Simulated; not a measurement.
Single-point calculation of Os₃RuO₈

- system: Os₃RuO₈ (Immm, 12 atoms in the cell)
- method: DFT, revPBE, plane waves, PAW, no spin polarisation

The structure derives from an entry of the Crystallography Open Database.

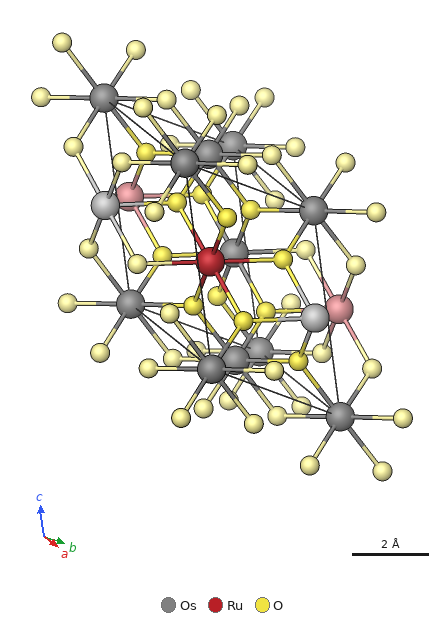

**Figure 1.** The structure as given in the input (ball-and-stick view of the cell of the calculation, seen slightly off an axis; neighbours outside the cell are drawn fainter).

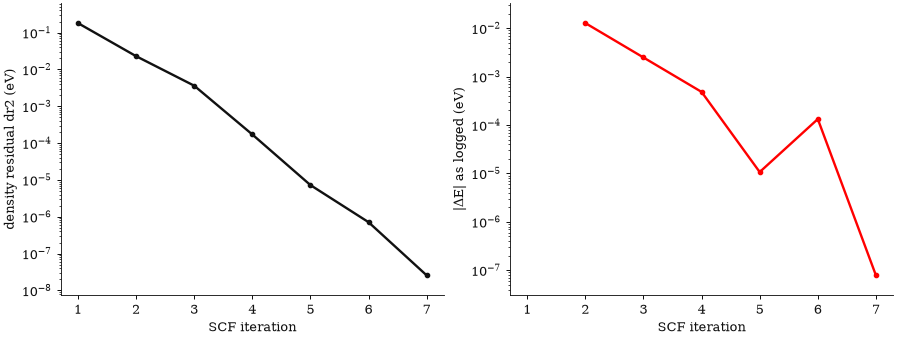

**Figure 2.** Convergence of the self-consistent field: density residual dr2 and size of the energy change against the SCF iteration. The residual falls at every step.

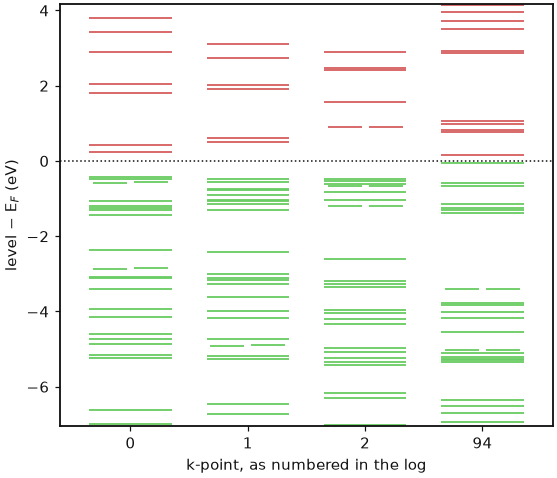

**Figure 3.** Kohn–Sham levels near the Fermi level (dotted) at the few k-points that the log prints; levels within 0.02 eV of each other stand side by side. The system is metallic on the full mesh.

The input and output of the run follow.

Input
```yaml
crystal:
  lattice:
    - [-0.007431424, 4.5201695511, -3.1794696791]
    - [0.007431424, -4.5201695511, -3.1794696791]
    - [-4.5201695511, 0.007431424, 3.1794696791]
  atoms:
    - { symbol: Os, position: [0.0003457646, 0.0003457646, 1.0] }
    - { symbol: Os, position: [0.4996542354, 0.4996542354, 1.0] }
    - { symbol: Os, position: [0.25, 0.75, 0.5] }
    - { symbol: Ru, position: [0.75, 0.25, 0.5] }
    - { symbol: O, position: [0.4968045883, 0.191244263, 0.6944396747] }
    - { symbol: O, position: [0.0031954117, 0.6976350864, 0.6944396747] }
    - { symbol: O, position: [0.5561640544, 0.75, 0.8061640544] }
    - { symbol: O, position: [0.0619477979, 0.25, 0.8119477979] }
    - { symbol: O, position: [0.4968045883, 0.8023649136, 0.3055603253] }
    - { symbol: O, position: [0.0031954117, 0.308755737, 0.3055603253] }
    - { symbol: O, position: [0.9438359456, 0.75, 0.1938359456] }
    - { symbol: O, position: [0.4380522021, 0.25, 0.1880522021] }
kpoints:
  mp_grid: { grid: [8, 8, 8] }
hamiltonian:
  xc: revpbe
scf:
  occupations: { method: gaussian, width: 0.1 }
output:
  forces: true
  eigenvalues: true
  stress: true
```

Run as:
```bash
dft run input.yaml --threads 2 --pin off --max-ram 5120MiB --backend cpu --events-out ev --progress --plain --runs-dir out
```

The program's output
```
Engine: dft, aarch64-unknown-linux-gnu
Pseudopotentials: kind: paw
Pseudopotential: Os, paw, valence charge 16, recommended cutoff 420 eV (normal), Os.paw
Pseudopotential: Ru, paw, valence charge 16, recommended cutoff 420 eV (normal), Ru.paw
Pseudopotential: O, paw, valence charge 6, recommended cutoff 420 eV (normal), O.paw
Functional definition: revPBE
  parameter kappa = 1.245
  parameter beta = 0.06672455060314922
  exchange = pbe_x(kappa = kappa, mu = beta*pi^2/3)
  correlation = pbe_c(beta = beta)
Crystal: 12 atoms, lattice volume = 129.925 Å³
Basis set: ecut = 420 eV, 2507 PW (Γ), exchange–correlation on 80×80×80 points (8 copies of the dense FFT grid, shifted against one another)
Bands: 68, of which v1, the nominal top of the filled ones, is band 56 counted from 1 (55 counted from 0)
Symmetry: 8 space group operations
Space group: Immm (ITA 71), of the structure as read, at distance tolerance 5.1e-5 Å
k-points: 95 of 512
Non-local potential: Os, projectors of the file, l = 0: 3, l = 1: 2, l = 2: 2, l = 3: 1
Non-local potential: Ru, projectors of the file, l = 0: 3, l = 1: 2, l = 2: 2, l = 3: 1
Non-local potential: O, projectors of the file, l = 0: 2, l = 1: 2, l = 2: 1
PAW form: soft (Blöchl's): semilocal exchange-correlation on the pseudo side does not see the compensation charge
PAW frozen core: Os, regenerated for the run's functional, and the local potential with it (the file was generated under x = pbe(κ = 0.804, μ = 0.2195149727645171), c = pbe(β = 0.06672455060314922))
PAW frozen core: Ru, regenerated for the run's functional, and the local potential with it (the file was generated under x = pbe(κ = 0.804, μ = 0.2195149727645171), c = pbe(β = 0.06672455060314922))
PAW frozen core: O, regenerated for the run's functional, and the local potential with it (the file was generated under x = pbe(κ = 0.804, μ = 0.2195149727645171), c = pbe(β = 0.06672455060314922))
PAW one-centre angular grid: Os, 590 points (default); XC on 64 Gauss nodes
PAW one-centre angular grid: Ru, 590 points (default); XC on 64 Gauss nodes
PAW one-centre angular grid: O, 110 points (default); XC on 64 Gauss nodes
Initial density: superposition of atomic densities (neutral atoms: chi_scale 0, normalization atom), corrected by the library's trained network
Initial wavefunctions: pseudopotential atomic-orbital guess
Functional: x = revpbe(κ = 1.245, μ = 0.2195149727645171), c = pbe(β = 0.06672455060314922)
SCF iter   1: F=—  HF=-44606.543405 eV  |F-HF|=—  |Δ(HF+E_count)|=         —  Δρ=1.27e-2  dr2=1.82e-1  ethr=1.77e-3  ⟨swp⟩=5.6  Hψ=22488  notcnv=0  defer=112
preconditioner: auto → LDOS  [metal: Δε(μ)=0.000 eV  Ē_g=10.425 eV  σ=0.100 eV  W_gap=0.00  n_scr=42 (ndim 8)  ℏωp=29.1 eV  f_vac=0.030  D(μ)=5.85/eV (n_scr^D=54)  β→1.0]
SCF iter   2: F=—  HF=-44606.530609 eV  |F-HF|=—  |Δ(HF+E_count)|=   1.28e-2  Δρ=4.38e-3  dr2=2.30e-2  ethr=1.63e-4  ⟨swp⟩=2.0  Hψ=12492  notcnv=0  defer=112
SCF iter   3: F=—  HF=-44606.528116 eV  |F-HF|=—  |Δ(HF+E_count)|=   2.49e-3  Δρ=1.68e-3  dr2=3.63e-3  ethr=2.05e-5  ⟨swp⟩=2.0  Hψ=10814  notcnv=0  defer=112
SCF iter   4: F=—  HF=-44606.527633 eV  |F-HF|=—  |Δ(HF+E_count)|=   4.84e-4  Δρ=3.54e-4  dr2=1.72e-4  ethr=3.24e-6  ⟨swp⟩=2.2  Hψ=7217  notcnv=0  defer=112
SCF iter   5: F=—  HF=-44606.527622 eV  |F-HF|=—  |Δ(HF+E_count)|=   1.07e-5  Δρ=7.38e-5  dr2=7.26e-6  ethr=1.53e-7  ⟨swp⟩=2.5  Hψ=9312  notcnv=0  defer=112
SCF iter   6: F=—  HF=-44606.527488 eV  |F-HF|=—  |Δ(HF+E_count)|=   1.33e-4  Δρ=2.01e-5  dr2=7.14e-7  ethr=6.48e-9  ⟨swp⟩=2.0  Hψ=9739  notcnv=0  defer=112
SCF iter   7: F=-44606.527488 eV  HF=-44606.527488 eV  |F-HF|=1.01e-8  |Δ(HF+E_count)|=   7.86e-8  Δρ=4.95e-6  dr2=2.57e-8  ethr=8.93e-11  ⟨swp⟩=8.9  Hψ=26880  notcnv=0
SCF 1 converged in 7 iterations: F = -44606.527488 eV  dr2 = 2.57e-8
  greatest PAW one-centre occupation: 1.000 electrons in one spin orbital (limit 2), on the Os atom at site 1 (counted from 0), in its partial waves of l = 0
SCF converged after 7 iterations
Free energy (F): -44606.527488 eV
Harris-Foulkes:  -44606.527488 eV  (|F-HF|=1.01e-8)
Internal energy: -44606.497023 eV  (E = F + TS)
E sigma→0 (E₀):  -44606.512255 eV
Entropy (-TS):   -0.030466 eV (-2.539 meV/atom)
Fermi energy:    13.837316 eV
--- Per-component energies (eV) ---
  E_band       = -811.017969
  E_kinetic    = 3593.406412
  E_local      = -8112.707371  (includes V_loc(G=0)·N_el)
  E_nonlocal   = 717.686219
  E_hartree    = 2974.041411
  E_xc         = -1571.627825
  E_vxc        = -1829.460109  (∫ρ·V_xc dr)
  E_paw        = -31800.637737  (= ΣΔE_a)
  E_vpaw       = -1128.041420  (= ΣTr[D̂ρ^β])
  E_aug_tail   = 0.019337  (compensation charges beyond the density's cutoff)
  E_ewald      = -10406.429056
  E_core_change = -0.248413  (= ΣΔE_core)
  E_smearing   = -0.030466  (= −TS)
  E_closure    = 0.000000  (closes the sum)
  Σ components = -44606.527488   (vs F -44606.527488, Δ=0.00e0)
--- Forces (eV/Å), atoms counted from 1 ---
  atom   1  Os    -0.00000000     0.00000000    -0.01141932
  atom   2  Os    -0.00000000     0.00000000     0.01141932
  atom   3  Os    -0.00000000     0.00000000    -0.00000000
  atom   4  Ru     0.00000000     0.00000000    -0.00000000
  atom   5  O     -0.01828249    -0.01828249     0.00050483
  atom   6  O     -0.01828249    -0.01828249    -0.00050483
  atom   7  O      0.01234982    -0.01234982     0.00000000
  atom   8  O      0.01607421    -0.01607421     0.00000000
  atom   9  O      0.01828249     0.01828249     0.00050483
  atom  10  O      0.01828249     0.01828249    -0.00050483
  atom  11  O     -0.01234982     0.01234982     0.00000000
  atom  12  O     -0.01607421     0.01607421     0.00000000
  max |Σ_I F_I| component: 1.04e-17 eV/Å
--- Stress (GPa, compression-positive) ---
        3.673328      -0.033135       0.000000
       -0.033135       3.673328       0.000000
        0.000000       0.000000       3.795572
  P = ⅓ Tr σ = 3.7141 GPa (37.141 kbar)
--- Band table (eV; the first three rows and the last of 95) ---
  k-point 0: bands = ["-73.0405", "-73.0365", "-73.0284", "-59.2073", "-32.7900", "-32.7801", "-32.7553", "-32.5280", "-32.4481", "-32.3749", "-32.2973", "-32.2927", "-32.2744", "-29.4357", "-29.1798", "-29.0787", "-7.1522", "-6.0545", "-5.7007", "-5.6894", "-5.6367", "-5.5502", "-4.9767", "-4.9623", "4.6127", "4.8423", "5.9983", "6.2634", "6.2818", "6.2927", "6.3355", "6.5709", "6.6629", "6.8347", "7.2277", "8.6034", "8.6765", "8.9717", "9.1124", "9.2434", "9.7032", "9.9015", "10.4361", "10.7253", "10.7483", "10.9749", "10.9923", "11.4754", "12.3944", "12.5417", "12.5805", "12.6533", "12.7716", "13.2594", "13.2722", "13.3501", "13.4146", "14.0666", "14.2729", "15.6445", "15.8833", "16.7281", "17.2647", "17.6470", "18.4123", "18.5774", "18.7983", "19.1200"]
  k-point 1: bands = ["-73.0405", "-73.0365", "-73.0284", "-59.2073", "-32.7899", "-32.7802", "-32.7554", "-32.5279", "-32.4479", "-32.3750", "-32.2975", "-32.2928", "-32.2743", "-29.4357", "-29.1798", "-29.0787", "-7.0927", "-6.0380", "-5.7947", "-5.7695", "-5.5470", "-5.4700", "-5.0471", "-5.0067", "4.7609", "4.9609", "5.9664", "6.1175", "6.2821", "6.3651", "6.4401", "6.4685", "6.7044", "7.1122", "7.3674", "8.5690", "8.6547", "8.9269", "8.9335", "9.1022", "9.6615", "9.8563", "10.2315", "10.5589", "10.6688", "10.7150", "10.8281", "11.4188", "12.5334", "12.7056", "12.7757", "12.8050", "12.9295", "13.0572", "13.1038", "13.2851", "13.3555", "14.3437", "14.4523", "15.7417", "15.8657", "16.5622", "16.9496", "18.0239", "18.4702", "18.8331", "18.8521", "19.0453"]
  k-point 2: bands = ["-73.0405", "-73.0365", "-73.0284", "-59.2073", "-32.7897", "-32.7804", "-32.7555", "-32.5276", "-32.4473", "-32.3754", "-32.2980", "-32.2931", "-32.2739", "-29.4357", "-29.1797", "-29.0788", "-6.9219", "-6.0027", "-5.9100", "-5.8743", "-5.4517", "-5.3648", "-5.2374", "-5.1046", "5.1549", "5.3014", "5.8535", "5.9474", "6.2628", "6.4141", "6.5688", "6.6963", "6.8284", "7.5373", "7.6834", "8.4221", "8.4846", "8.6046", "8.7545", "8.8686", "9.5107", "9.6263", "9.8024", "9.8835", "10.4917", "10.5606", "10.6419", "11.2428", "12.6367", "12.6489", "12.8088", "13.0148", "13.1785", "13.1802", "13.2251", "13.3040", "13.3694", "14.7330", "14.7514", "15.4037", "16.2550", "16.3110", "16.7388", "18.3212", "18.4991", "18.8546", "19.1772", "19.4598"]
  k-point 94: bands = ["-73.0404", "-73.0365", "-73.0285", "-59.2073", "-32.7914", "-32.7792", "-32.7557", "-32.5282", "-32.4472", "-32.3758", "-32.2978", "-32.2924", "-32.2736", "-29.4356", "-29.1799", "-29.0787", "-6.5994", "-6.4276", "-5.8191", "-5.7562", "-5.6094", "-5.4468", "-5.0999", "-5.0965", "4.7199", "4.7436", "5.9589", "6.2493", "6.2628", "6.5670", "6.8966", "7.1463", "7.3162", "7.4765", "8.5059", "8.5376", "8.5629", "8.6321", "8.7423", "8.8081", "8.8258", "9.2851", "9.6724", "9.8206", "10.0058", "10.0688", "10.4369", "10.4378", "12.4632", "12.5264", "12.5947", "12.6978", "13.1629", "13.2522", "13.7920", "14.0068", "14.5990", "14.6557", "14.8263", "14.9089", "16.7011", "16.7733", "17.3404", "17.5661", "17.8027", "17.9899", "18.7953", "19.1036"]
```

Summary

| quantity | value |
| --- | --- |
| outcome | converged |
| space group (tolerance 0.01 Å) | Immm (71) |
| electrons treated | 112 |
| free energy | −44606.5275 eV |
| Fermi energy | 13.837 eV |
| gap on the k-point mesh | none (metallic) |
| pressure | 3.71 GPa |
| largest force (length of the vector) | 0.026 eV/Å |
| hardware | 2 threads of Arm Neoverse V1, 24 GiB of memory available, shared host |
| wall time | 24 s (CPU time 47 s) |
| peak memory | 0.85 GiB |

Notes

Settings chosen away from the usual ones: hamiltonian.xc set to revpbe (from pbe); basis.ecutwfc removed. Spin–orbit coupling is left out, which matters for Os.
